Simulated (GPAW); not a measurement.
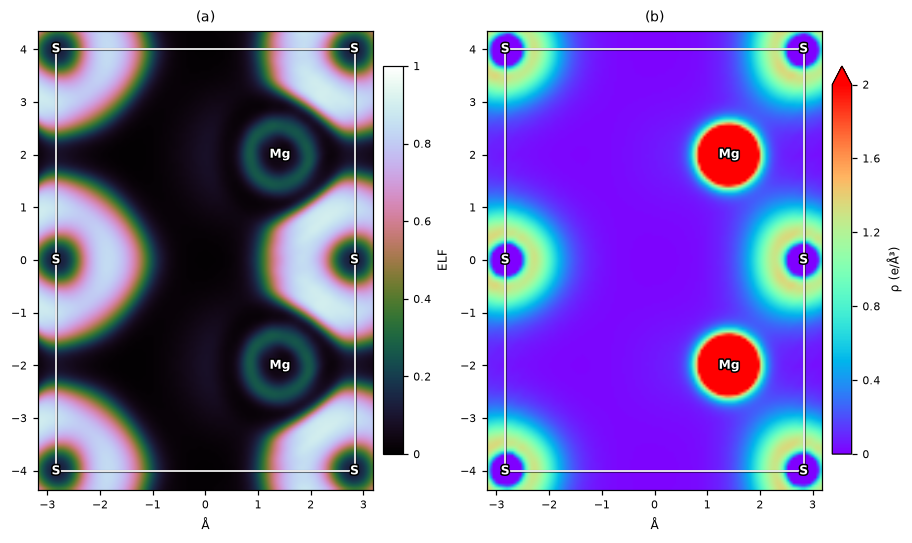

Figure 1: MgS. (a) electron localisation function; (b) valence charge density (pseudo) on the (110) plane of the conventional cell.

Space group F-43m; a structure from a database of computed crystals, not necessarily the ambient phase.

Computed with GPAW Kohn-Sham DFT of a periodic cell, PBE, GPAW PAW data sets (gpaw-data 1.2.1) (GPAW 26.7.0).

In a PAW calculation such maps are meaningful between the atoms, not at the nuclei.

Input

```
from ase import Atoms
from ase.dft.bandgap import bandgap
from ase.io import write
from ase.units import Bohr, GPa
from gpaw import GPAW, PW
from gpaw.elf import elf_from_dft_calculation

atoms = Atoms(['S', 'Mg'],
              cell=[[0.0, 2.8331200468, 2.8331200468],
                    [2.8331200468, 0.0, 2.8331200468],
                    [2.8331200468, 2.8331200468, 0.0]],
              scaled_positions=[[0.25, 0.25, 0.25],
                                [0.0, 0.0, 0.0]],
              pbc=True)

calc = GPAW(mode=PW(680),
            xc='PBE',
            kpts={'size': (5, 5, 5), 'gamma': True},
            occupations={'name': 'fermi-dirac', 'width': 0.01},
            nbands=16,
            convergence={'density': 1e-05, 'energy': 1e-05},
            maxiter=150,
            txt='gpaw.txt')
atoms.calc = calc
energy = atoms.get_potential_energy()
forces = atoms.get_forces()
stress = atoms.get_stress()
calc.write('gs.gpw')
write('result.traj', atoms)
print(f'Energy: {energy:.6f} eV')
print('Forces (eV/A):')
print(forces.round(4))
print('Stress (GPa):', (stress / GPa).round(3))
print('Fermi level:', round(calc.get_fermi_level(), 4), 'eV')
print(f'Gap: {bandgap(calc)[0]:.4f} eV, direct: {bandgap(calc, direct=True)[0]:.4f} eV')

# fields on the real-space grid
write('density.cube', atoms, data=calc.get_pseudo_density() * Bohr**3)
write('potential.cube', atoms, data=calc.get_electrostatic_potential())
write('elf.cube', atoms, data=elf_from_dft_calculation(calc).data)
```

Launched as:

```sh
OMP_NUM_THREADS=1 python run.py
```

Below, planes, directions and counts refer to the conventional cell (a = 5.67 Å, b = 5.67 Å, c = 5.67 Å, α = 90.00°, β = 90.00°, γ = 90.00°).

Read the bonding off the picture.

The section cuts through S and Mg sites.
Mg–S (2.45 Å): the density is about 0.37 e/Å³ at the midpoint; the ELF peaks at about 0.90 in the valence shell of S, 1.0 Å from its nucleus, and falls to about 0.10 next to Mg; an ionic contact with no shared pair.
Between the atoms the lowest density in this plane is 0.01 e/Å³.

Metal or insulator at this level of theory?

It is gapped, with a Kohn–Sham gap of 3.5 eV on the k-point mesh (the band edges may lie off the mesh, which would make the gap smaller).

Cost: the GPAW run behind this (2 atoms in its input) took 5.2 s on one thread of Arm Neoverse V2. The host was shared with other jobs.
